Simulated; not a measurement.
# Single-point calculation, with input and output: Al₃Ni

Al₃Ni (Pnma, 16 atoms in the cell), computed with DFT r2SCAN, scalar-relativistic, plane waves, PAW, no spin polarisation.

The structure derives from a Materials Project entry. It belongs to a series of runs on one base structure; here: the database's cell and atoms.

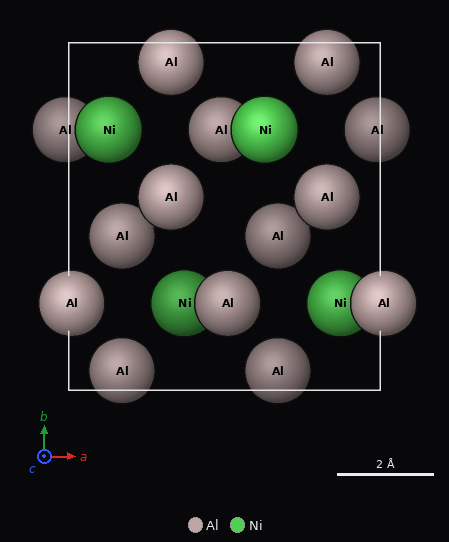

Fig. 1: The input geometry (spheres-only view of the cell of the calculation, along the c axis). An atom can appear more than once, as a periodic image.

## The input
```yaml
crystal:
  lattice:
    - [6.55890518, 0.0, 0.0]
    - [0.0, 7.30433827, 0.0]
    - [0.0, 0.0, 4.77057136]
  atoms:
    - { symbol: Al, position: [0.01038413, 0.25, 0.91571248] }
    - { symbol: Al, position: [0.17132076, 0.44389873, 0.36380374] }
    - { symbol: Al, position: [0.17132076, 0.05610127, 0.36380374] }
    - { symbol: Al, position: [0.32867924, 0.55610127, 0.86380374] }
    - { symbol: Al, position: [0.67132076, 0.44389873, 0.13619626] }
    - { symbol: Al, position: [0.82867924, 0.94389873, 0.63619626] }
    - { symbol: Al, position: [0.67132076, 0.05610127, 0.13619626] }
    - { symbol: Al, position: [0.82867924, 0.55610127, 0.63619626] }
    - { symbol: Al, position: [0.32867924, 0.94389873, 0.86380374] }
    - { symbol: Al, position: [0.51038413, 0.25, 0.58428752] }
    - { symbol: Al, position: [0.98961587, 0.75, 0.08428752] }
    - { symbol: Al, position: [0.48961587, 0.75, 0.41571248] }
    - { symbol: Ni, position: [0.87107884, 0.25, 0.44428404] }
    - { symbol: Ni, position: [0.37107884, 0.25, 0.05571596] }
    - { symbol: Ni, position: [0.12892116, 0.75, 0.55571596] }
    - { symbol: Ni, position: [0.62892116, 0.75, 0.94428404] }
basis:
  ecutwfc: 500
kpoints:
  mp_grid: { grid: [6, 6, 8] }
hamiltonian:
  xc: r2scan
scf:
  occupations: { method: gaussian, width: 0.1 }
output:
  forces: true
  stress: true
  eigenvalues: true
  populations: true
```

Command:
```bash
dft run input.yaml --threads 4 --pin off --max-ram 10240MiB --backend cpu --events-out ev --progress --plain --runs-dir out
```

## Log
```
Engine: dft, x86_64-unknown-linux-gnu
Pseudopotentials: kind: paw
Pseudopotential: Al, paw, valence charge 3, recommended cutoff 500 eV (meta_gga), Al.paw
Pseudopotential: Ni, paw, valence charge 18, recommended cutoff 500 eV (meta_gga), Ni.paw
Functional definition: r2SCAN
  parameter k0 = 0.174
  parameter k1 = 0.065
  parameter a1 = 4.9479
  exchange = r2scan_x(k0 = k0, k1 = k1, a1 = a1)
  correlation = r2scan_c
Crystal: 16 atoms, lattice volume = 228.551 Å³
Basis set: ecut = 500 eV, 5785 PW (Γ), exchange–correlation on 192×216×144 points (64 copies of the dense FFT grid, shifted against one another)
Bands: 70, of which v1, the nominal top of the filled ones, is band 54 counted from 1 (53 counted from 0)
Symmetry: 8 space group operations
Space group: Pnma (ITA 62), of the structure as read, at distance tolerance 6.1e-5 Å
k-points: 80 of 288
Non-local potential: Al, projectors of the file, l = 0: 2, l = 1: 2, l = 2: 1
Non-local potential: Ni, projectors of the file, l = 0: 3, l = 1: 2, l = 2: 3, l = 3: 1
PAW form: soft (Blöchl's): semilocal exchange-correlation on the pseudo side does not see the compensation charge
PAW frozen core: Al, regenerated for the run's functional (the file was generated under x = pbe(κ = 0.804, μ = 0.2195149727645171), c = pbe(β = 0.06672455060314922))
PAW frozen core: Ni, regenerated for the run's functional (the file was generated under x = pbe(κ = 0.804, μ = 0.2195149727645171), c = pbe(β = 0.06672455060314922))
PAW one-centre angular grid: Al, 302 points (default); XC on 160 Gauss nodes
PAW one-centre angular grid: Ni, 590 points (default); XC on 160 Gauss nodes
Initial density: superposition of atomic densities (neutral atoms: chi_scale 0, normalization atom), corrected by the library's trained network
Initial wavefunctions: pseudopotential atomic-orbital guess
Functional: x = r2scan, c = r2scan; τ floored in thin density (d = 2e-4 eV/Å³)
SCF iter   1: F=—  HF=-29872.540494 eV  |F-HF|=—  |Δ(HF+E_count)|=         —  Δρ=2.53e-2  dr2=1.34e0  dr2_τ=3.06e-1  ethr=1.77e-3  ⟨swp⟩=6.6  Hψ=23840  notcnv=0  defer=97
preconditioner: auto → Kerker (q_TF=auto, 2.408 Å⁻¹)  [metal: Δε(μ)=0.032 eV  Ē_g=7.047 eV  σ=0.100 eV  W_gap=0.18  n_scr=54 (ndim 8)  ℏωp=21.4 eV  f_vac=0.000  D(μ)=3.66/eV (n_scr^D=18)]
SCF iter   2: F=—  HF=-29872.987001 eV  |F-HF|=—  |Δ(HF+E_count)|=   4.47e-1  Δρ=4.01e-2  dr2=2.30e0  dr2_τ=1.00e-2  ethr=1.24e-3  ⟨swp⟩=2.6  Hψ=9657  notcnv=0  defer=748
SCF iter   3: F=—  HF=-29872.739932 eV  |F-HF|=—  |Δ(HF+E_count)|=   2.47e-1  Δρ=1.03e-2  dr2=1.24e-1  dr2_τ=1.84e-3  ethr=1.24e-3  ⟨swp⟩=2.0  Hψ=7204  notcnv=0  defer=748
SCF iter   4: F=—  HF=-29872.713653 eV  |F-HF|=—  |Δ(HF+E_count)|=   2.63e-2  Δρ=4.46e-3  dr2=2.88e-2  dr2_τ=1.19e-4  ethr=1.15e-4  ⟨swp⟩=2.0  Hψ=8897  notcnv=0  defer=744
SCF iter   5: F=—  HF=-29872.712681 eV  |F-HF|=—  |Δ(HF+E_count)|=   9.72e-4  Δρ=7.93e-4  dr2=1.08e-3  dr2_τ=2.94e-5  ethr=2.66e-5  ⟨swp⟩=2.4  Hψ=7792  notcnv=0  defer=744
SCF iter   6: F=—  HF=-29872.712531 eV  |F-HF|=—  |Δ(HF+E_count)|=   1.51e-4  Δρ=5.45e-4  dr2=4.18e-4  dr2_τ=2.89e-6  ethr=9.97e-7  ⟨swp⟩=2.0  Hψ=8583  notcnv=0  defer=744
SCF iter   7: F=—  HF=-29872.712536 eV  |F-HF|=—  |Δ(HF+E_count)|=   5.52e-6  Δρ=1.30e-4  dr2=2.18e-5  dr2_τ=2.22e-7  ethr=3.87e-7  ⟨swp⟩=1.4  Hψ=5812  notcnv=0  defer=744
SCF iter   8: F=—  HF=-29872.712646 eV  |F-HF|=—  |Δ(HF+E_count)|=   1.10e-4  Δρ=2.50e-5  dr2=1.56e-6  dr2_τ=4.60e-9  ethr=2.02e-8  ⟨swp⟩=2.1  Hψ=7512  notcnv=0  defer=744
SCF iter   9: F=-29872.712646 eV  HF=-29872.712646 eV  |F-HF|=1.49e-8  |Δ(HF+E_count)|=   6.72e-8  Δρ=5.31e-6  dr2=8.23e-8  dr2_τ=3.58e-10  ethr=9.26e-11  ⟨swp⟩=10.5  Hψ=28865  notcnv=0
SCF 1 converged in 9 iterations: F = -29872.712646 eV  dr2 = 8.23e-8
  greatest PAW one-centre occupation: 1.001 electrons in one spin orbital (limit 2), on the Ni atom at site 15 (counted from 0), in its partial waves of l = 1
```

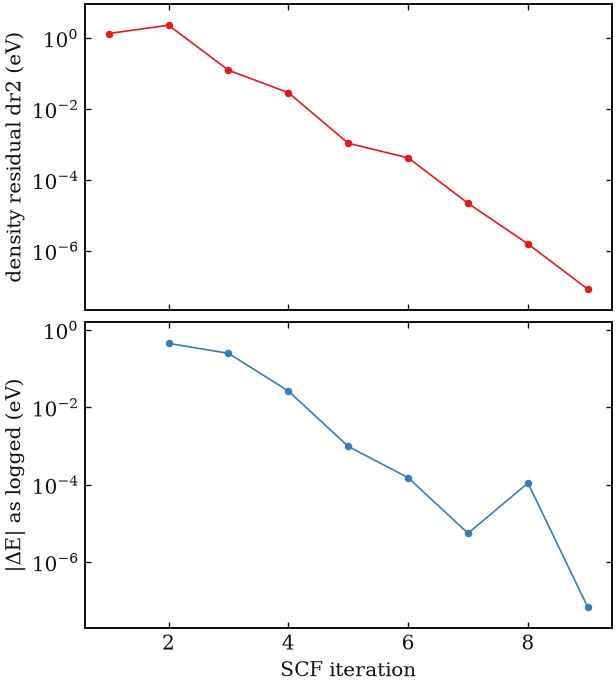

Fig. 2: Convergence of the self-consistent field: density residual dr2 and size of the energy change against the SCF iteration. The residual falls almost steadily, with no more than small rises.

```
SCF converged after 9 iterations
Free energy (F): -29872.712646 eV
Harris-Foulkes:  -29872.712646 eV  (|F-HF|=1.49e-8)
Internal energy: -29872.694197 eV  (E = F + TS)
E sigma→0 (E₀):  -29872.703422 eV
Entropy (-TS):   -0.018449 eV (-1.153 meV/atom)
Fermi energy:    10.318061 eV
--- Per-component energies (eV) ---
  E_band       = -1637.151515
  E_kinetic    = 1431.359283
  E_local      = -21445.017548  (includes V_loc(G=0)·N_el)
  E_nonlocal   = 2664.279028
  E_hartree    = 9399.826898
  E_xc         = -766.342799
  E_vxc        = -860.658094  (∫ρ·V_xc dr)
  E_paw        = -12252.050531  (= ΣΔE_a)
  E_vpaw       = -2279.641396  (= ΣTr[D̂ρ^β])
  E_aug_tail   = 0.000914  (compensation charges beyond the density's cutoff)
  E_vtau       = 52.835032  (kinetic-family band-sum trace: ∫τ·v_τ [+ j·A + Jᵃ·Aᵃ] dr)
  E_ewald      = -8902.827871
  E_core_change = -1.921571  (= ΣΔE_core)
  E_smearing   = -0.018449  (= −TS)
  E_closure    = 0.000000  (closes the sum)
  Σ components = -29872.712646   (vs F -29872.712646, Δ=0.00e0)
--- Forces (eV/Å), atoms counted from 1 ---
  atom   1  Al    -0.02034183     0.00000000    -0.01510545
  atom   2  Al    -0.02847966    -0.01107380     0.02705507
  atom   3  Al    -0.02847966     0.01107380     0.02705507
  atom   4  Al     0.02847966     0.01107380     0.02705507
  atom   5  Al    -0.02847966    -0.01107380    -0.02705507
  atom   6  Al     0.02847966    -0.01107380    -0.02705507
  atom   7  Al    -0.02847966     0.01107380    -0.02705507
  atom   8  Al     0.02847966     0.01107380    -0.02705507
  atom   9  Al     0.02847966    -0.01107380     0.02705507
  atom  10  Al    -0.02034183     0.00000000     0.01510545
  atom  11  Al     0.02034183     0.00000000     0.01510545
  atom  12  Al     0.02034183     0.00000000    -0.01510545
  atom  13  Ni    -0.00164258     0.00000000     0.00220683
  atom  14  Ni    -0.00164258     0.00000000    -0.00220683
  atom  15  Ni     0.00164258     0.00000000    -0.00220683
  atom  16  Ni     0.00164258     0.00000000     0.00220683
  max |Σ_I F_I| component: 1.73e-17 eV/Å
--- Stress (GPa, compression-positive) ---
        0.866295       0.000000       0.000000
        0.000000       0.203106       0.000000
        0.000000       0.000000      -0.172481
  P = ⅓ Tr σ = 0.2990 GPa (2.990 kbar)
--- Band table (eV; the first three rows and the last of 80) ---
  k-point 0: bands = ["-97.0963", "-97.0963", "-97.0963", "-97.0963", "-56.0498", "-56.0498", "-56.0494", "-56.0494", "-56.0379", "-56.0377", "-56.0377", "-56.0376", "-55.9606", "-55.9606", "-55.9606", "-55.9606", "-1.3909", "1.4673", "1.5535", "2.1190", "2.2459", "4.5916", "4.5952", "4.6137", "4.9326", "4.9498", "5.2404", "6.2799", "6.3306", "6.4901", "6.7628", "6.9096", "7.0075", "7.0321", "7.0757", "7.1416", "7.2565", "7.3235", "7.3724", "7.5489", "7.5490", "7.6114", "7.6309", "7.6806", "7.7200", "8.0281", "8.3033", "8.4583", "8.7944", "9.2834", "9.4958", "9.5882", "9.7088", "9.8147", "9.9949", "10.8821", "12.0840", "12.1490", "12.5173", "12.6749", "12.7092", "12.7955", "12.8319", "12.8366", "13.0381", "13.1639", "13.9204", "14.5395", "14.5706", "15.0157"]
  k-point 1: bands = ["-97.0963", "-97.0963", "-97.0963", "-97.0963", "-56.0498", "-56.0498", "-56.0494", "-56.0494", "-56.0379", "-56.0377", "-56.0377", "-56.0376", "-55.9606", "-55.9606", "-55.9606", "-55.9606", "-1.2827", "1.5674", "1.6512", "2.2191", "2.3447", "3.6552", "4.6731", "4.6904", "4.8879", "5.0162", "5.7849", "5.8948", "5.9592", "6.2939", "6.6370", "6.6655", "6.9278", "7.1375", "7.1660", "7.2166", "7.2881", "7.3013", "7.3626", "7.5125", "7.5633", "7.6123", "7.6594", "7.7118", "7.7474", "8.0804", "8.1456", "8.5215", "8.5717", "8.6050", "9.2502", "9.5123", "10.1336", "10.1505", "10.5802", "11.1446", "11.3978", "11.9827", "12.0146", "12.5520", "12.5741", "13.3250", "13.6536", "13.7655", "13.8757", "14.0774", "14.2005", "14.5695", "14.8729", "15.1744"]
  k-point 2: bands = ["-97.0963", "-97.0963", "-97.0963", "-97.0963", "-56.0498", "-56.0498", "-56.0494", "-56.0494", "-56.0379", "-56.0377", "-56.0377", "-56.0376", "-55.9606", "-55.9606", "-55.9606", "-55.9606", "-0.9594", "1.8125", "1.9428", "2.4802", "2.5161", "2.6539", "4.8073", "4.9109", "4.9445", "4.9527", "4.9935", "5.3067", "5.5788", "5.6470", "6.6608", "6.6672", "6.8229", "6.9848", "7.1540", "7.2619", "7.3417", "7.3788", "7.4138", "7.4562", "7.5320", "7.5942", "7.6685", "7.7032", "7.8309", "8.0065", "8.0423", "8.0524", "8.2025", "8.6250", "9.3698", "9.5632", "9.6772", "10.2351", "10.4947", "10.6345", "12.3032", "12.9497", "12.9669", "13.2557", "13.3637", "13.9203", "13.9770", "14.1681", "14.3987", "14.5428", "14.8461", "14.9707", "15.5077", "15.6298"]
  k-point 79: bands = ["-97.0963", "-97.0963", "-97.0963", "-97.0963", "-56.0496", "-56.0496", "-56.0496", "-56.0496", "-56.0377", "-56.0377", "-56.0377", "-56.0377", "-55.9606", "-55.9606", "-55.9606", "-55.9606", "1.7285", "1.7285", "1.7285", "1.7285", "2.1166", "2.1166", "2.1166", "2.1166", "5.9011", "5.9011", "5.9011", "5.9011", "6.7226", "6.7226", "6.7226", "6.7226", "7.0594", "7.0594", "7.0594", "7.0594", "7.3319", "7.3319", "7.3319", "7.3319", "7.7479", "7.7479", "7.7479", "7.7479", "8.0349", "8.0349", "8.0349", "8.0349", "8.9063", "8.9063", "8.9063", "8.9063", "9.7896", "9.7896", "9.7896", "9.7896", "11.4024", "11.4024", "11.4024", "11.4024", "14.4186", "14.4186", "14.4186", "14.4186", "15.2603", "15.2603", "15.2603", "15.2603", "15.9888", "15.9888"]
--- Löwdin populations: 16 sites ---
  site symbol       q [e]
     0     Al      3.0299
     1     Al      3.0989
     2     Al      3.0989
     3     Al      3.0989
     4     Al      3.0989
     5     Al      3.0989
     6     Al      3.0989
     7     Al      3.0989
     8     Al      3.0989
     9     Al      3.0299
    10     Al      3.0299
    11     Al      3.0299
    12     Ni     17.5210
    13     Ni     17.5210
    14     Ni     17.5210
    15     Ni     17.5210
  spilling = 0.009302 (of n_electrons = 108.000000)
```

## File populations.tsv
```
# site	symbol	l	j	q
# orbitals = lowdin
# n_electrons = 108.000000
# spilling = 0.009302
0	Al	0_3S	-	0.894020
0	Al	1_3P	-	2.135902
1	Al	0_3S	-	0.850852
1	Al	1_3P	-	2.248095
2	Al	0_3S	-	0.850852
2	Al	1_3P	-	2.248095
3	Al	0_3S	-	0.850852
3	Al	1_3P	-	2.248095
4	Al	0_3S	-	0.850852
4	Al	1_3P	-	2.248095
5	Al	0_3S	-	0.850852
5	Al	1_3P	-	2.248095
6	Al	0_3S	-	0.850852
6	Al	1_3P	-	2.248095
7	Al	0_3S	-	0.850852
7	Al	1_3P	-	2.248095
8	Al	0_3S	-	0.850852
8	Al	1_3P	-	2.248095
9	Al	0_3S	-	0.894020
9	Al	1_3P	-	2.135902
10	Al	0_3S	-	0.894020
10	Al	1_3P	-	2.135902
11	Al	0_3S	-	0.894020
11	Al	1_3P	-	2.135902
12	Ni	0_3S	-	1.977725
12	Ni	0_4S	-	0.554997
12	Ni	1_3P	-	5.993026
12	Ni	2_3D	-	8.995271
13	Ni	0_3S	-	1.977725
13	Ni	0_4S	-	0.554997
13	Ni	1_3P	-	5.993026
13	Ni	2_3D	-	8.995271
14	Ni	0_3S	-	1.977725
14	Ni	0_4S	-	0.554997
14	Ni	1_3P	-	5.993026
14	Ni	2_3D	-	8.995271
15	Ni	0_3S	-	1.977725
15	Ni	0_4S	-	0.554997
15	Ni	1_3P	-	5.993026
15	Ni	2_3D	-	8.995271
```

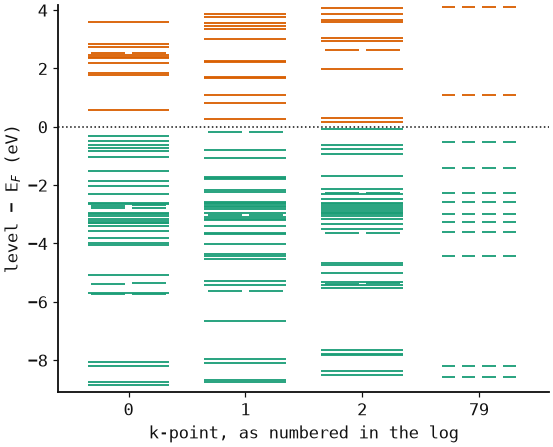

Fig. 3: Kohn–Sham levels near the Fermi level (dotted) at the few k-points that the log prints; levels within 0.02 eV of each other stand side by side. The system is metallic on the full mesh.

## Summary

```tsv
quantity	value
outcome	converged
space group (tolerance 0.01 Å)	Pnma (62)
electrons treated	108
free energy	−29872.7126 eV
Fermi energy	10.318 eV
gap on the k-point mesh	none (metallic)
pressure	0.30 GPa
largest force (length of the vector)	0.041 eV/Å
hardware	4 threads of Oxide Virtual Turin-like (Zen 5), 32 GiB of memory available, shared host
wall time	38 s (CPU time 2.3 min)
peak memory	1.9 GiB
```

## Notes

The run has no spin polarisation, so a magnetic state may lie lower.
